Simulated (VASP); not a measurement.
# Bands of MgAl₂S₄ along high-symmetry lines, by element

A slab with the composition MgAl₂S₄, 9.0 Å thick, with a = 3.715 Å in the plane. Calculated in VASP with the PBEsol functional (a plane-wave cutoff of 300 eV and 9 × 9 × 1 k-points). The size of the dots shows how much of each state lies on each element, as shares of the weight projected on atoms.

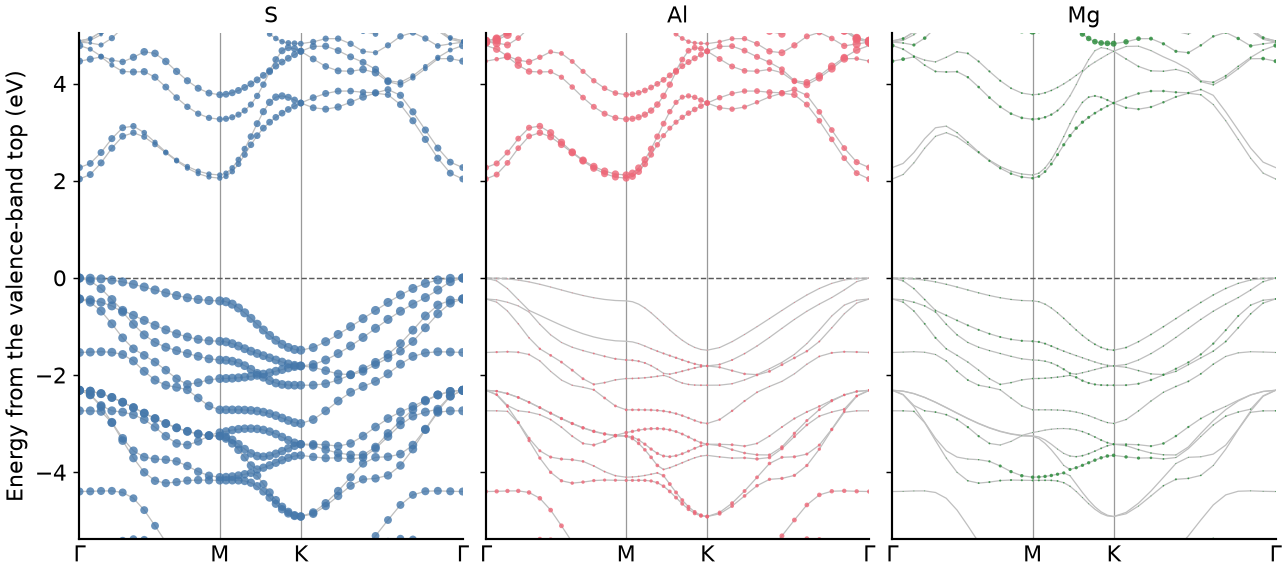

At the valence-band top, at Γ, 97 % of the weight lies on S, 2 % on Mg and 1 % on Al. At the conduction-band bottom, at Γ, 56 % of the weight lies on S, 43 % on Al and 1 % on Mg. Both band edges lie at Γ on this path. The gap is 2.04 eV and direct on this path, to within 0.01 eV. Gaps from PBEsol tend to fall short of measured ones, often by a third or more.

The run (VASP, SCF, bands and DOS, PBEsol, MgAl2S4, 7 atoms, k-mesh 9×9×1, cutoff 300 eV) took 49 s on 4 MPI ranks of Intel Xeon Platinum 8488C (Sapphire Rapids), shared host.
